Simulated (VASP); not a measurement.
# Si2Mo with r2SCAN + rVV10: from relaxation to properties

How well does r2SCAN + rVV10 reproduce what experiment finds for Si2Mo? The cell is relaxed first, and properties follow on it. The steps: full relaxation (r2SCAN + rVV10), single point with fields (r2SCAN + rVV10), bands along the symmetry lines (r2SCAN + rVV10), total and projected DOS (r2SCAN + rVV10), bands along the symmetry lines (r2SCAN + rVV10 + SOC), field gradients at the nuclei (r2SCAN + rVV10) and independent-particle dielectric function (r2SCAN + rVV10). The start is a cell from a database of measured crystal structures.

Program: VASP 6.6.1. Level of theory: r2SCAN with rVV10; plane waves and PAW (Si, Mo_sv), in the first sound run; inputs show where later runs differ. Results are calculated unless marked as measured.

**What experiment says.**

For MoSi2, tetragonal MoSi2-type (Czochralski-grown material), “Giant magnetoresistance, Fermi surface topology, Shoenberg effect and vanishing quantum oscillations in type-II Dirac semimetal candidates MoSi2 and WSi2” (2022, arxiv:2202.05362) gives, by powder X-ray diffraction: lattice constant a 3.20519 Å; lattice constant c 7.84461 Å.

The database entry behind the starting cell is an old determination (1927), so it need not match the best structure at ambient conditions.

## (1) The structure

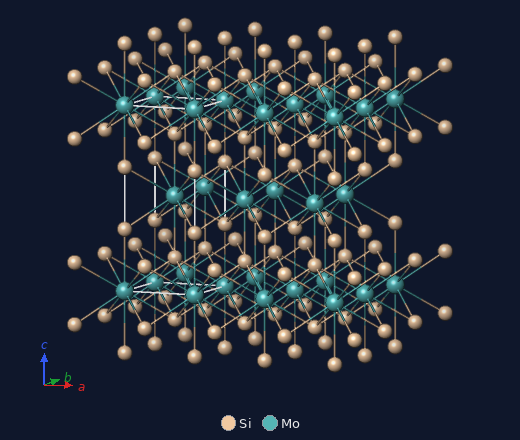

The starting structure, seen slightly off an axis (silicon light orange, molybdenum teal). 3×2×1 cells are drawn. This picture shows the conventional cell, with its axes. Some periodic images of atoms are drawn too.

## (2) Full relaxation (r2SCAN + rVV10)

Properties are meant for the cell that this level of theory prefers, so cell and atoms are relaxed first (ISIF = 3) until forces and stress are small; EDIFFG sets the threshold. r2SCAN adds the kinetic-energy density, costs more than a GGA and is run with LASPH. LUSE_VDW switches on a nonlocal correlation term for dispersion.

Input file INCAR:

```
SYSTEM = Si2Mo
PREC = Accurate
ENCUT = 400
EDIFF = 1E-06
NELM = 100
ISMEAR = 0
SIGMA = 0.05
LREAL = .FALSE.
ALGO = Normal
METAGGA = R2SCAN
LUSE_VDW = .TRUE.
IVDW_NL = 2
BPARAM = 11.95
CPARAM = 0.0093
LASPH = .TRUE.
NBANDS = 17
LORBIT = 11
LWAVE = .FALSE.
LCHARG = .FALSE.
KPAR = 2
IBRION = 2
NSW = 60
ISIF = 3
EDIFFG = -0.01
```

Input file POSCAR:

```
Si2Mo
1.0
   -3.2000000000      0.0000000000      0.0000000000
    0.0000000000      3.2000000000      0.0000000000
    1.6000000000     -1.6000000000     -3.9305000000
Si Mo
2 1
Direct
    0.6670000000      0.6670000000      0.3340000000
    0.3330000000      0.3330000000      0.6660000000
    0.0000000000      0.0000000000      0.0000000000
```

Input file KPOINTS:

```
Automatic mesh
0
Gamma
8 8 8
0 0 0
```

Potentials, in the order of the species: Si and Mo_sv (PBE family, release 64).

Launch:

```console
mpirun -np 2 vasp_std
```

The log of the run:

```text
[banner, memory and clock lines left out]
running    2 mpi-ranks, on    1 nodes
 distrk:  each k-point on    1 cores,    2 groups
 distr:  one band on    1 cores,    1 groups

 POSCAR found type information on POSCAR SiMo
 POSCAR found :  2 types and       3 ions
|                                                                             |
|               ----> ADVICE to this user running VASP <----                  |
|                                                                             |
|     You have switched on vdW-DFT.                                           |
|     This routine was written and supplied by Jiri Klimes. We recommend      |
|     that you carefully read and cite the following publications:            |
|       J. Klimes, D.R. Bowler, A. Michelides                                 |
|          J. Phys.: Cond Matt. 22 022201 (2010)                              |
|       J. Klimes, D.R. Bowler, A. Michelides                                 |
|          Phys. Rev. B. 83, 195131 (2011)                                    |
|     and references therein.                                                 |
|                                                                             |

|                                                                             |
|               ----> ADVICE to this user running VASP <----                  |
|                                                                             |
|     You enforced a specific xc type in the INCAR file but a different       |
|     [... a line on the potential file left out ...]
|     I HOPE YOU KNOW WHAT YOU ARE DOING!                                     |
|                                                                             |

 LDA part: xc-table for (None), standard interpolation
 POSCAR, INCAR and KPOINTS ok, starting setup
 FFT: planning ... GRIDC
 FFT: planning ... GRID_SOFT
 FFT: planning ... GRID
 WAVECAR not read
 entering main loop
       N       E                     dE             d eps       ncg     rms          rms(c)
Total rVV10 correction in eV:      0.3130647    24.7394631
Total rVV10 correction in eV:      0.3130647    24.7394631
DAV:   1     0.718276295999E+02    0.71828E+02   -0.10121E+04  2038   0.104E+03
DAV:   2    -0.497819604351E+02   -0.12161E+03   -0.11927E+03  2543   0.281E+02
DAV:   3    -0.519000870204E+02   -0.21181E+01   -0.21070E+01  2465   0.343E+01
DAV:   4    -0.519101620050E+02   -0.10075E-01   -0.10067E-01  2556   0.270E+00
DAV:   5    -0.519102221212E+02   -0.60116E-04   -0.60114E-04  2560   0.199E-01    0.246E+01
Total rVV10 correction in eV:      0.2964867    24.7394631
Total rVV10 correction in eV:      0.2964867    24.7394631
DAV:   6    -0.447364367155E+02    0.71738E+01   -0.58411E+00  2115   0.217E+01    0.491E+00
Total rVV10 correction in eV:      0.2947626    24.7394631
Total rVV10 correction in eV:      0.2947626    24.7394631
DAV:   7    -0.447148016030E+02    0.21635E-01   -0.30923E-01  2157   0.376E+00    0.374E+00
Total rVV10 correction in eV:      0.2906464    24.7394631
Total rVV10 correction in eV:      0.2906464    24.7394631
DAV:   8    -0.447198629639E+02   -0.50614E-02   -0.45208E-02  2285   0.183E+00    0.719E-01
Total rVV10 correction in eV:      0.2899040    24.7394631
Total rVV10 correction in eV:      0.2899040    24.7394631
DAV:   9    -0.447212910278E+02   -0.14281E-02   -0.44638E-03  2309   0.535E-01    0.286E-01
Total rVV10 correction in eV:      0.2901257    24.7394631
Total rVV10 correction in eV:      0.2901257    24.7394631
DAV:  10    -0.447215002330E+02   -0.20921E-03   -0.45977E-04  2320   0.165E-01    0.562E-02
Total rVV10 correction in eV:      0.2900944    24.7394631
Total rVV10 correction in eV:      0.2900944    24.7394631
DAV:  11    -0.447216028410E+02   -0.10261E-03   -0.17904E-04  2239   0.111E-01    0.595E-02
Total rVV10 correction in eV:      0.2901460    24.7394631
Total rVV10 correction in eV:      0.2901460    24.7394631
DAV:  12    -0.447216094471E+02   -0.66061E-05   -0.99008E-06  2411   0.238E-02    0.195E-02
Total rVV10 correction in eV:      0.2901778    24.7394631
Total rVV10 correction in eV:      0.2901778    24.7394631
DAV:  13    -0.447216122825E+02   -0.28355E-05   -0.42605E-06  2077   0.137E-02    0.420E-03
Total rVV10 correction in eV:      0.2901824    24.7394631
Total rVV10 correction in eV:      0.2901824    24.7394631
DAV:  14    -0.447216123893E+02   -0.10677E-06   -0.33270E-07  1183   0.406E-03
Total rVV10 correction in eV:      0.2901786    24.7394631
Total rVV10 correction in eV:      0.2901786    24.7394631
Total rVV10 correction in eV:      0.2901805    24.7394631
Total rVV10 correction in eV:      0.2901805    24.7394631
   1 F= -.44721612E+02 E0= -.44721437E+02  d E =-.447216E+02
 curvature:   0.00 expect dE= 0.000E+00 dE for cont linesearch  0.000E+00
 trial: gam= 0.00000 g(F)=  0.140E-01 g(S)=  0.200E-01 ort = 0.000E+00 (trialstep = 0.100E+01)
 search vector abs. value=  0.340E-01
 bond charge predicted
       N       E                     dE             d eps       ncg     rms          rms(c)
Total rVV10 correction in eV:      0.2894388    24.7394631
Total rVV10 correction in eV:      0.2894388    24.7394631
DAV:   1    -0.448919231293E+02   -0.17031E+00   -0.44129E+00  2113   0.214E+01    0.534E+00
Total rVV10 correction in eV:      0.2847774    24.7394630
Total rVV10 correction in eV:      0.2847774    24.7394630
DAV:   2    -0.447371172438E+02    0.15481E+00   -0.10420E+00  2112   0.789E+00    0.101E+00
Total rVV10 correction in eV:      0.2852901    24.7394630
Total rVV10 correction in eV:      0.2852901    24.7394630
DAV:   3    -0.447209716024E+02    0.16146E-01   -0.53100E-02  2127   0.139E+00    0.459E-01
Total rVV10 correction in eV:      0.2850640    24.7394630
Total rVV10 correction in eV:      0.2850640    24.7394630
DAV:   4    -0.447194217204E+02    0.15499E-02   -0.72403E-03  2230   0.769E-01    0.251E-01
Total rVV10 correction in eV:      0.2850433    24.7394630
Total rVV10 correction in eV:      0.2850433    24.7394630
DAV:   5    -0.447195537767E+02   -0.13206E-03   -0.48355E-04  2446   0.201E-01    0.147E-01
Total rVV10 correction in eV:      0.2851026    24.7394630
Total rVV10 correction in eV:      0.2851026    24.7394630
DAV:   6    -0.447195955618E+02   -0.41785E-04   -0.74577E-05  2310   0.552E-02    0.168E-02
Total rVV10 correction in eV:      0.2850945    24.7394630
Total rVV10 correction in eV:      0.2850945    24.7394630
DAV:   7    -0.447195951668E+02    0.39492E-06   -0.51627E-06  2103   0.173E-02
Total rVV10 correction in eV:      0.2850948    24.7394630
Total rVV10 correction in eV:      0.2850948    24.7394630
Total rVV10 correction in eV:      0.2850940    24.7394630
Total rVV10 correction in eV:      0.2850940    24.7394630
   2 F= -.44719595E+02 E0= -.44719420E+02  d E =0.201722E-02
[...]
3 F= -.44729773E+02 E0= -.44729597E+02  d E =-.816031E-02
[...]
4 F= -.44731780E+02 E0= -.44731605E+02  d E =-.200758E-02
[...]
5 F= -.44731886E+02 E0= -.44731711E+02  d E =-.211355E-02
 curvature:  -0.42 expect dE=-0.821E-04 dE for cont linesearch -0.356E-08
 trial: gam= 0.02910 g(F)=  0.112E-04 g(S)=  0.182E-03 ort =-0.751E-05 (trialstep = 0.863E+00)
 search vector abs. value=  0.199E-03
 bond charge predicted
       N       E                     dE             d eps       ncg     rms          rms(c)
Total rVV10 correction in eV:      0.2888530    24.7394631
Total rVV10 correction in eV:      0.2888530    24.7394631
DAV:   1    -0.447322770062E+02   -0.39138E-03   -0.15644E-02  2163   0.110E+00    0.122E-01
Total rVV10 correction in eV:      0.2887778    24.7394631
Total rVV10 correction in eV:      0.2887778    24.7394631
DAV:   2    -0.447319933523E+02    0.28365E-03   -0.50294E-04  2272   0.178E-01    0.505E-02
Total rVV10 correction in eV:      0.2887523    24.7394631
Total rVV10 correction in eV:      0.2887523    24.7394631
DAV:   3    -0.447319360937E+02    0.57259E-04   -0.17120E-04  2506   0.978E-02    0.143E-02
Total rVV10 correction in eV:      0.2887415    24.7394631
Total rVV10 correction in eV:      0.2887415    24.7394631
DAV:   4    -0.447319368573E+02   -0.76361E-06   -0.10984E-05  2135   0.266E-02    0.990E-03
Total rVV10 correction in eV:      0.2887420    24.7394631
Total rVV10 correction in eV:      0.2887420    24.7394631
DAV:   5    -0.447319372855E+02   -0.42822E-06   -0.70572E-07  1158   0.669E-03
Total rVV10 correction in eV:      0.2887410    24.7394631
Total rVV10 correction in eV:      0.2887410    24.7394631
Total rVV10 correction in eV:      0.2887413    24.7394631
Total rVV10 correction in eV:      0.2887413    24.7394631
   6 F= -.44731937E+02 E0= -.44731762E+02  d E =-.510381E-04
 trial-energy change:   -0.000051  1 .order   -0.000053   -0.000167    0.000060
 step:   0.6338(harm=  0.6338)  dis= 0.00054  next Energy=   -44.731947 (dE=-0.612E-04)
 reached required accuracy - stopping structural energy minimisation
```

The job ended after 5.5 min (2 MPI ranks of Intel Xeon Platinum 8175M at 2.50GHz (Skylake/Cascade Lake), shared host; peak memory 0.47 GiB).

The logs omit lines about the potential files and the build; timing stands in the text.

OUTCAR, selected parts (step 2):

```text
ion  position               nearest neighbor table
   1  0.667  0.667  0.334-   2 2.61   2 2.61   2 2.61   2 2.61   3 2.62   3 2.62   3 2.62   3 2.62
                             3 2.62   2 2.63
   2  0.333  0.333  0.666-   1 2.61   1 2.61   1 2.61   1 2.61   3 2.62   3 2.62   3 2.62   3 2.62
                             3 2.62   1 2.63
   3  0.000  0.000  0.000-   1 2.62   1 2.62   1 2.62   1 2.62   2 2.62   2 2.62   2 2.62   2 2.62
                             1 2.62   2 2.62

  LATTYP: Found a body centered tetragonal cell.
 ALAT       =     3.2000000000
 C/A-ratio  =     2.4565625000

 Subroutine GETGRP returns: Found 16 space group operations
 (whereof 16 operations were pure point group operations)

The static configuration has the point symmetry D_4h.

 Found     59 irreducible k-points:

   k-points           NKPTS =     59   k-points in BZ     NKDIM =     59   number of bands    NBANDS=     17

   dimension x,y,z NGX =    24 NGY =   24 NGZ =   30
   dimension x,y,z NGXF=    48 NGYF=   48 NGZF=   60

   ENCUT  =  400.0 eV  29.40 Ry    5.42 a.u.   5.22  5.22  7.40*2*pi/ulx,y,z

   NELECT =      22.0000    total number of electrons

 k-points in reciprocal lattice and weights: Automatic mesh
   0.00000000  0.00000000  0.00000000       0.002
   0.12500000  0.00000000  0.00000000       0.016
   0.25000000  0.00000000  0.00000000       0.016
   0.37500000  0.00000000  0.00000000       0.016
   0.50000000  0.00000000  0.00000000       0.008
   0.12500000  0.12500000  0.00000000       0.016
   0.25000000  0.12500000  0.00000000       0.031
   0.37500000  0.12500000  0.00000000       0.031
   0.50000000  0.12500000  0.00000000       0.031
[...]
0.12500000  0.12500000  0.37500000       0.008
   0.00000000  0.00000000  0.50000000       0.002

 average (electrostatic) potential at core
       1 -80.3321       2 -80.3321       3 -74.1408

 E-fermi :  12.3500

 k-point     1 :       0.0000    0.0000    0.0000
  band No.  band energies     occupation
    ...
      6       5.5406      2.00000
      7       8.8789      2.00000
      8       9.2077      2.00000
      9       9.5319      2.00000
     10       9.5319      2.00000
     11      12.7095      0.00000
     12      15.7318      0.00000
     13      15.8491      0.00000
     14      16.0321      0.00000
     15      16.0321      0.00000
    ...

 k-point     2 :       0.1250    0.0000    0.0000
  band No.  band energies     occupation
    ...
      7       7.9489      2.00000
      8       9.1947      2.00000
      9       9.7299      2.00000
     10       9.9681      2.00000
     11      11.9334      2.00000
     12      14.8465      0.00000
     13      15.1598      0.00000
     14      16.3885      0.00000
     15      16.7439      0.00000
     16      17.3711      0.00000
    ...

 k-point     3 :       0.2500    0.0000    0.0000
  band No.  band energies     occupation
    ...
      7       7.0040      2.00000
      8       8.7835      2.00000
      9      10.1063      2.00000
     10      10.1610      2.00000
     11      10.9442      2.00000
     12      14.0537      0.00000
     13      14.8401      0.00000
     14      16.7694      0.00000
     15      17.0955      0.00000
     16      18.1877      0.00000
    ...

  Total        0.0190512      0.0190512     -0.0280481      0.0000000     -0.0000000     -0.0000000
  in kB        0.7643475      0.7643475     -1.1253074      0.0000000     -0.0000000     -0.0000000
  external PRESSURE =       0.1344625 kB  Pullay stress =       0.0000000 kB

  energy-cutoff  :      400.00
  volume of cell :       39.93
      direct lattice vectors                 reciprocal lattice vectors
    -3.197135484  0.000000000  0.000000000    -0.312779989 -0.000000000 -0.127982041
    -0.000000000  3.197135484 -0.000000000    -0.000000000  0.312779989 -0.127982041
     1.598567742 -1.598567742 -3.906798138    -0.000000000 -0.000000000 -0.255964082

 POSITION                                       TOTAL-FORCE (eV/Angst)
 -----------------------------------------------------------------------------------
     -1.59857      1.59857     -1.28713         0.000000     -0.000000     -0.003341
      0.00000      0.00000     -2.61967        -0.000000      0.000000      0.003341
     -0.00000      0.00000     -0.00000         0.000000     -0.000000      0.000000
 -----------------------------------------------------------------------------------
    total drift:                               -0.000000      0.000000      0.000000

  FREE ENERGIE OF THE ION-ELECTRON SYSTEM (eV)
  ---------------------------------------------------
  free  energy   TOTEN  =       -44.7319372855 eV

  energy  without entropy=      -44.7315861887  energy(sigma->0) =      -44.73176174

 reached required accuracy - stopping structural energy minimisation

 total charge
# of ion       s       p       d       tot
------------------------------------------
    1        0.730   0.895   0.000   1.625
    2        0.730   0.895   0.000   1.625
    3        2.284   6.219   4.169  12.671
--------------------------------------------------
tot          3.744   8.008   4.169  15.921

[... 3 further parts left out ...]
```

CONTCAR:

```
Si2Mo
   1.00000000000000
    -3.1971354835982329    0.0000000000000000    0.0000000000000000
    -0.0000000000000000    3.1971354835982329   -0.0000000000000000
     1.5985677417991164   -1.5985677417991164   -3.9067981379731145
  Si              Mo
     2     1
Direct
     0.6647297925938495    0.6647297925938495    0.3294595851876991
     0.3352702074061504    0.3352702074061504    0.6705404148123008
     0.0000000000000000    0.0000000000000000    0.0000000000000000
```

The PAW data sets were made with PBE, which is usual practice but a small mismatch for other functionals. The run keeps the 16 symmetry operations of its start, so it cannot find a distortion of lower symmetry.

Relaxation path:

```csv
step,energy less that of the first step (eV),largest force (eV/Å),pressure (GPa),volume (Å³)
1,0.0000,0.3805,-2.18,40.25
2,0.0020,0.0747,4.67,39.19
3,-0.0082,0.1783,0.95,39.74
4,-0.0102,0.0267,-0.27,40.00
5,-0.0103,0.0108,-0.06,39.95
6,-0.0103,0.0033,0.01,39.93
```

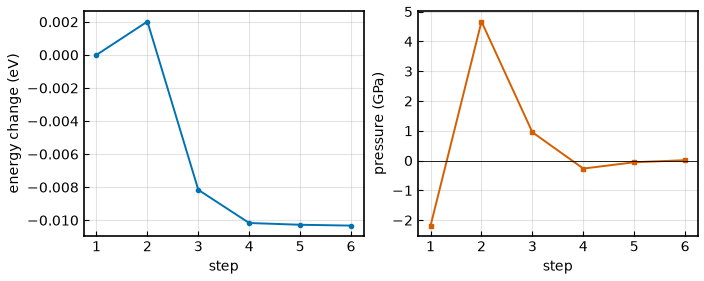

Energy and pressure along the relaxation.

```csv
"conventional cell, symmetrised",before,after,change
a (Å),3.200,3.197,-0.1 %
b (Å),3.200,3.197,-0.1 %
c (Å),7.861,7.814,-0.6 %
volume (Å³/atom),13.42,13.31,-0.8 %
```

The atoms that moved most (Å, as changes of fractional coordinates times the final cell):

```csv
atom,dx,dy,dz,length
Si2,0.000,0.000,-0.018,0.018
Si1,0.000,0.000,0.018,0.018
```

The relaxed structure:

```xyz
3
Lattice="-3.1971 0.0000 0.0000 0.0000 3.1971 0.0000 1.5986 -1.5986 -3.9068" Properties=species:S:1:pos:R:3 pbc="T T T"
Si   -1.5986    1.5986   -1.2871
Si    0.0000    0.0000   -2.6197
Mo    0.0000    0.0000    0.0000
```

Numbers from this step:

```
electrons                       : 22
bands                           : 17
irreducible k points            : 59
symmetry operations             : 16
free energy (TOTEN)             : -44.73 eV
energy at zero smearing         : -44.73 eV
Fermi energy                    : 12.35 eV
pressure                        : 0.01345 GPa
metallic                        : yes
SCF cycles over all ionic steps : 46
```

It ends with a largest force of 0.003 eV/Å and a pressure of 0.01 GPa. The volume lies -0.8 % from that of the database's start, which holds the thermal and zero-point expansion of its experiment.

(Continued in part 2 of 4.)

[Lines on the potential files, build, host, timing and source positions are cut from VASP's logs without a mark.]

[Logs are printed without paths, hosts, clocks, repeated set-up lines and the standing remarks that a program may print on its own settings, such as how far it seeks lower states.]

[Hosts, paths, dates, database ids (printed as entryN), source tags and the programs' standing remarks are cut or masked in the printed files.]

[A measured line is paired with the nearest computed mode of its activity, which favours agreement.]

[In band tables of VASP the shares of atoms and orbitals are scaled to a sum of 1 inside the atoms' spheres.]
